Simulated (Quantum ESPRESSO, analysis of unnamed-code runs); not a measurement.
# LiBr (Fm-3m):H_i (+1), modes by finite differences (Quantum ESPRESSO)

Aim: the highest vibrational modes at H_i in LiBr (Fm-3m), charge +1, from forces under small displacements. Model: a cell of 54 host atoms with 1 H put in.

Method: Quantum ESPRESSO plane-wave DFT, PBE, PseudoDojo 0.4.1 SR PBE standard potentials; relaxation and finite-displacement force constants of a defect supercell, in Quantum ESPRESSO 7.5.

### 1. The structure

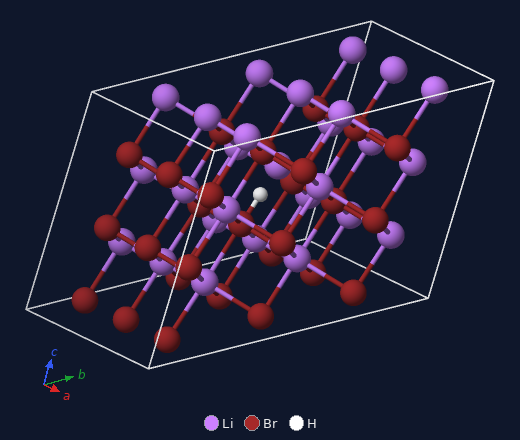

Start, viewed slightly off an axis; lithium purple, bromine red, hydrogen white.

The cell holds 55 atoms: 27 Li, 27 Br and 1 H. Cell: a = 11.686 Å, b = 11.686 Å, c = 11.686 Å, α = 60.0°, β = 60.0°, γ = 60.0°. It derives from LiBr. Nearest the centre at fractional (0.417, 0.583, 0.583): H55 at 0.03 Å, Li35 at 1.38 Å, Br28 at 1.38 Å, Br34 at 3.05 Å, Br16 at 3.06 Å, Li47 at 3.07 Å, Li51 at 3.08 Å, Li29 at 3.08 Å. The cell carries charge +1.

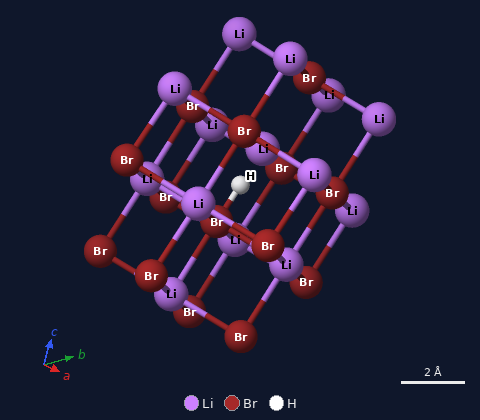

The atoms within 5 Å of the centre.

The host's cell was relaxed beforehand at this level; the supercell's shortest repeat is 11.7 Å, and it is sampled at the zone centre.

### 2. Relaxation

Harmonic modes want a structure without forces; the start is slightly displaced and has no symmetry.

File pw.in:

```
&CONTROL
  calculation = 'relax'
  prefix = 'pwscf'
  outdir = './tmp'
  pseudo_dir = './pseudo'
  tprnfor = .true.
  disk_io = 'low'
  nstep = 90
  forc_conv_thr = 0.00047
  etot_conv_thr = 0.0001
/
&SYSTEM
  ibrav = 0
  nat = 55
  ntyp = 3
  ecutwfc = 74
  nbnd = 143
  occupations = 'smearing'
  smearing = 'fd'
  degauss = 0.00073499
  tot_charge = 1
  nosym = .true.
/
&ELECTRONS
  conv_thr = 6d-08
  electron_maxstep = 100
  mixing_beta = 0.5
/
&IONS
  ion_dynamics = 'bfgs'
/
ATOMIC_SPECIES
Li     6.9400 Li.upf
Br    79.9040 Br.upf
H      1.0080 H.upf
CELL_PARAMETERS angstrom
   0.0000000000    8.2635144903    8.2635144903
   8.2635144903    0.0000000000    8.2635144903
   8.2635144903    8.2635144903    0.0000000000
ATOMIC_POSITIONS crystal
Li     0.0000212175   -0.0005188348    0.0005210678
Br     0.1661622879    0.1653710004    0.1663457233
Li     0.0007150697   -0.0016085270    0.3350510335
Br     0.1679983071    0.1659828505    0.4995575250
Li    -0.0009667201    0.0009136220    0.6659443935
Br     0.1644002580    0.1681024075    0.8331597127
Li    -0.0011163985    0.3311065991   -0.0012243811
Br     0.1659758973    0.5011831707    0.1650567566
Li    -0.0025961488    0.3313610390    0.3355901635
Br     0.1672144066    0.4996579395    0.4993642207
Li     0.0000670387    0.3314900787    0.6657324062
Br     0.1676307249    0.4975700982    0.8342950271
Li     0.0003025146    0.6653047958    0.0013028372
Br     0.1669261941    0.8331895831    0.1666076546
Li     0.0024142447    0.6667189695    0.3310572990
Br     0.1689591671    0.8312574853    0.4992674582
Li     0.0030896176    0.6649607092    0.6672082218
Br     0.1683461833    0.8327006284    0.8317890791
Li     0.3340641136   -0.0008515230    0.0005088441
Br     0.5000867786    0.1653534204    0.1691911062
Li     0.3328439733    0.0007203787    0.3329816936
Br     0.5003736579    0.1659368722    0.4985747891
Li     0.3323557804   -0.0014249257    0.6697230360
Br     0.4995000245    0.1635499853    0.8350075733
Li     0.3348062822    0.3341421285   -0.0016495449
Br     0.4987427929    0.5005881651    0.1673299133
Li     0.3345546961    0.3313350161    0.3348774938
Br     0.5004860211    0.4992947554    0.5001540015
Li     0.3324908004    0.3341549524    0.6654869357
Br     0.5020537244    0.4991317673    0.8333963737
Li     0.3336534045    0.6657296614    0.0008931796
Br     0.4995696653    0.8348226285    0.1670872000
Li     0.3332873806    0.6636481773    0.3340085826
Br     0.5007541505    0.8309456268    0.4986931606
Li     0.3344669133    0.6640233358    0.6696077875
Br     0.5012001802    0.8330280750    0.8325060041
Li     0.6672774286    0.0006643546   -0.0009845684
Br     0.8318514292    0.1680048402    0.1662722338
Li     0.6659134166    0.0012249121    0.3321724742
Br     0.8351692069    0.1651806670    0.4999286299
Li     0.6659415412    0.0005098240    0.6663189526
Br     0.8344489409    0.1662096889    0.8301639855
Li     0.6677821839    0.3290482873    0.0004212535
Br     0.8325861533    0.5021612111    0.1658790935
Li     0.6662867096    0.3359807555    0.3309236148
Br     0.8317165016    0.5011196167    0.5014973821
Li     0.6669237922    0.3350703716    0.6646394366
Br     0.8330596046    0.4988337306    0.8335141408
Li     0.6672161459    0.6683990301   -0.0028688165
Br     0.8343619518    0.8323289018    0.1673913972
Li     0.6664919413    0.6658244560    0.3329150569
Br     0.8327133057    0.8334089406    0.4999388402
Li     0.6686867995    0.6676489928    0.6631819404
Br     0.8332920063    0.8339869780    0.8314612606
H      0.4138808201    0.5857406693    0.5834798229
K_POINTS gamma
```

Command:

```sh
$ OMP_NUM_THREADS=1 mpirun -n 4 pw.x -in pw.in > pw.out
```

What it wrote:

```text
[shortened: banners, details of potentials and solvers, and blank lines are left out]
     gamma-point specific algorithms are used
     bravais-lattice index     =            0
     lattice parameter (alat)  =      22.0840  a.u.
     unit-cell volume          =    7615.8955 (a.u.)^3
     number of atoms/cell      =           55
     number of atomic types    =            3
     number of electrons       =       270.00
     number of Kohn-Sham states=          143
     kinetic-energy cutoff     =      74.0000  Ry
     charge density cutoff     =     296.0000  Ry
     scf convergence threshold =      6.0E-08
     mixing beta               =       0.5000
     number of iterations used =            8  plain     mixing
     energy convergence thresh.=      1.0E-04
     force convergence thresh. =      4.7E-04
     Exchange-correlation= PBE
                           (   1   4   3   4   0   0   0)
     nstep                     =           90
     crystal axes: (cart. coord. in units of alat)
               a(1) = (   0.000000   0.707107   0.707107 )
               a(2) = (   0.707107   0.000000   0.707107 )
               a(3) = (   0.707107   0.707107   0.000000 )
     PseudoPot. # 1 for Li read from file:
     Li.upf
     Pseudo is Norm-conserving, Zval =  3.0
     PseudoPot. # 2 for Br read from file:
     Br.upf
     Pseudo is Norm-conserving + core correction, Zval =  7.0
     PseudoPot. # 3 for H  read from file:
     H.upf
     Pseudo is Norm-conserving, Zval =  1.0
     atomic species   valence    mass     pseudopotential
     Li                3.00     6.94000     Li( 1.00)
     Br                7.00    79.90400     Br( 1.00)
     H                 1.00     1.00800     H ( 1.00)
     No symmetry found
     site n.     atom                  positions (alat units)
         1        Li     tau(   1) = (   0.0000016   0.0003835  -0.0003519  )
         2        Br     tau(   2) = (   0.2345591   0.2351187   0.2344294  )
         3        Li     tau(   3) = (   0.2357795   0.2374225  -0.0006318  )
         4        Br     tau(   4) = (   0.4706081   0.4720333   0.2361603  )
[...]
number of k points=     1  Fermi-Dirac smearing, width (Ry)=  0.0007
                       cart. coord. in units 2pi/alat
        k(    1) = (   0.0000000   0.0000000   0.0000000), wk =   2.0000000
     Dense  grid:   327515 G-vectors     FFT dimensions: ( 125, 125, 125)
     starting charge     270.8763, renormalised to     270.0000
     Self-consistent Calculation
     iteration #  1     ecut=    74.00 Ry     beta= 0.50
     total energy              =   -1245.67921572 Ry
     estimated scf accuracy    <       0.66100696 Ry
     iteration #  2     ecut=    74.00 Ry     beta= 0.50
     total energy              =   -1245.80816312 Ry
     estimated scf accuracy    <       0.06210446 Ry
     iteration #  3     ecut=    74.00 Ry     beta= 0.50
     total energy              =   -1245.82172411 Ry
     estimated scf accuracy    <       0.01326591 Ry
[...]
estimated scf accuracy    <       0.00000745 Ry
     iteration #  7     ecut=    74.00 Ry     beta= 0.50
     total energy              =   -1245.82513394 Ry
     estimated scf accuracy    <       0.00000158 Ry
     iteration #  8     ecut=    74.00 Ry     beta= 0.50
     total energy              =   -1245.82513433 Ry
     estimated scf accuracy    <       0.00000009 Ry
     iteration #  9     ecut=    74.00 Ry     beta= 0.50
     End of self-consistent calculation
          k = 0.0000 0.0000 0.0000 ( 40966 PWs)   bands (ev):
   -43.5584 -43.0224 -42.7717 -42.7664 -42.7136 -42.6961 -42.2813 -42.2728
   -42.2656 -42.2392 -42.2363 -42.2349 -42.2309 -42.2293 -42.2290 -42.2256
   -42.2256 -42.2180 -42.2164 -42.2106 -42.2100 -42.2038 -42.1942 -42.1803
   -42.1779 -42.1634 -42.1375 -15.1311 -11.3024 -11.0982 -11.0929 -11.0694
[...]
the Fermi energy is     3.2557 ev
!    total energy              =   -1245.82513438 Ry
     estimated scf accuracy    <       0.00000001 Ry
     smearing contrib. (-TS)   =       0.00000000 Ry
     internal energy E=F+TS    =   -1245.82513438 Ry
     The total energy is F=E-TS. E is the sum of the following terms:
     one-electron contribution =    -242.13613921 Ry
     hartree contribution      =     177.84228276 Ry
     xc contribution           =    -372.84631739 Ry
     ewald contribution        =    -808.68496053 Ry
     convergence has been achieved in   9 iterations
     Forces acting on atoms (cartesian axes, Ry/au):
     atom    1 type  1   force =     0.00020343    0.00011503   -0.00024115
     atom    2 type  2   force =     0.00187641    0.00013468    0.00052258
     atom    3 type  1   force =    -0.00381358   -0.00440233    0.00005466
     atom    4 type  2   force =    -0.00019772   -0.00089721   -0.00044147
[...]
Total force =     0.187700     Total SCF correction =     0.000297
     BFGS Geometry Optimization
     Energy error            =      3.5E-02 Ry
     Gradient error          =      1.5E-01 Ry/Bohr
     number of scf cycles    =   1
     number of bfgs steps    =   0
     energy             new  =   -1245.8251343776 Ry
     new trust radius        =       0.1459033988 bohr
     new conv_thr            =       0.0000000600 Ry
ATOMIC_POSITIONS (crystal)
Li               0.0000106656       -0.0005237257        0.0005389857
Br               0.1661232519        0.1654435009        0.1663933836
Li               0.0006979688       -0.0015879261        0.3347862192
Br               0.1679617748        0.1659911118        0.4995366021
[...]
Self-consistent Calculation
[...]
k = 0.0000 0.0000 0.0000 ( 40966 PWs)   bands (ev):
[...]
the Fermi energy is     4.8848 ev
!    total energy              =   -1245.98196799 Ry
[...]
convergence has been achieved in   6 iterations
     Forces acting on atoms (cartesian axes, Ry/au):
[...]
Total force =     0.001972     Total SCF correction =     0.000008
[...]
number of scf cycles    =  66
     number of bfgs steps    =  65
     energy             old  =   -1245.9819617820 Ry
     energy             new  =   -1245.9819679925 Ry
     CASE: energy            _new < energy            _old
     new trust radius        =       0.0108253898 bohr
[...]
ATOMIC_POSITIONS (crystal)
[...]
Self-consistent Calculation
     iteration #  1     ecut=    74.00 Ry     beta= 0.50
     total energy              =   -1245.98197596 Ry
     estimated scf accuracy    <       0.00000461 Ry
     iteration #  2     ecut=    74.00 Ry     beta= 0.50
     total energy              =   -1245.98197667 Ry
     estimated scf accuracy    <       0.00000074 Ry
     iteration #  3     ecut=    74.00 Ry     beta= 0.50
     total energy              =   -1245.98197678 Ry
     estimated scf accuracy    <       0.00000014 Ry
     iteration #  4     ecut=    74.00 Ry     beta= 0.50
     total energy              =   -1245.98197679 Ry
     estimated scf accuracy    <       0.00000001 Ry
     iteration #  5     ecut=    74.00 Ry     beta= 0.50
     total energy              =   -1245.98197679 Ry
     estimated scf accuracy    <          1.2E-09 Ry
     iteration #  6     ecut=    74.00 Ry     beta= 0.50
     End of self-consistent calculation
          k = 0.0000 0.0000 0.0000 ( 40966 PWs)   bands (ev):
   -42.4482 -42.4369 -42.4169 -42.4104 -42.3946 -42.3943 -42.3657 -42.3436
   -42.3390 -42.3372 -42.3357 -42.3322 -42.3315 -42.3300 -42.3294 -42.3250
   -42.3230 -42.3006 -42.3004 -42.2996 -42.2991 -42.2987 -42.2985 -42.2985
   -42.2980 -42.2536 -42.2523 -12.2372 -11.5571 -11.3294 -11.0901 -11.0671
[...]
the Fermi energy is     4.8839 ev
!    total energy              =   -1245.98197679 Ry
     estimated scf accuracy    <          1.4E-10 Ry
     smearing contrib. (-TS)   =       0.00000000 Ry
     internal energy E=F+TS    =   -1245.98197679 Ry
     The total energy is F=E-TS. E is the sum of the following terms:
     one-electron contribution =    -243.73451780 Ry
     hartree contribution      =     178.83625696 Ry
     xc contribution           =    -372.89384376 Ry
     ewald contribution        =    -808.18987220 Ry
     convergence has been achieved in   6 iterations
     Forces acting on atoms (cartesian axes, Ry/au):
     atom    1 type  1   force =    -0.00014488    0.00004537   -0.00006846
     atom    2 type  2   force =     0.00002129   -0.00017429    0.00026359
     atom    3 type  1   force =     0.00006555    0.00008091   -0.00007804
     atom    4 type  2   force =     0.00029132    0.00007556    0.00017045
[...]
Total force =     0.001882     Total SCF correction =     0.000021
     Energy error            =      8.8E-06 Ry
     Gradient error          =      4.3E-04 Ry/Bohr
     bfgs converged in  67 scf cycles and  66 bfgs steps
     (criteria: energy <  1.0E-04 Ry, force <  4.7E-04 Ry/Bohr)
     End of BFGS Geometry Optimization
     Final energy             =   -1245.9819767922 Ry
Begin final coordinates
ATOMIC_POSITIONS (crystal)
Li               0.0007942760       -0.0011361804        0.0013762545
Br               0.1660216698        0.1581832111        0.1736449318
Li              -0.0123096190        0.0122658331        0.3196859916
Br               0.1660733405        0.1581052034        0.5041755344
[...]
End final coordinates
   JOB DONE.
```

Elapsed: 70 min, on 4 MPI ranks of Intel Xeon Platinum 8259CL at 2.50GHz (Skylake/Cascade Lake), shared host; peak memory 1.5 GiB.

(Part 1 of 2 ends here.)

[Logs are printed without paths, hosts, clocks, repeated set-up lines and the standing remarks that a program may print on its own settings, such as how far it seeks lower states.]

[Hosts, paths, dates, database ids (printed as entryN), source tags and the programs' standing remarks are cut or masked in the printed files.]
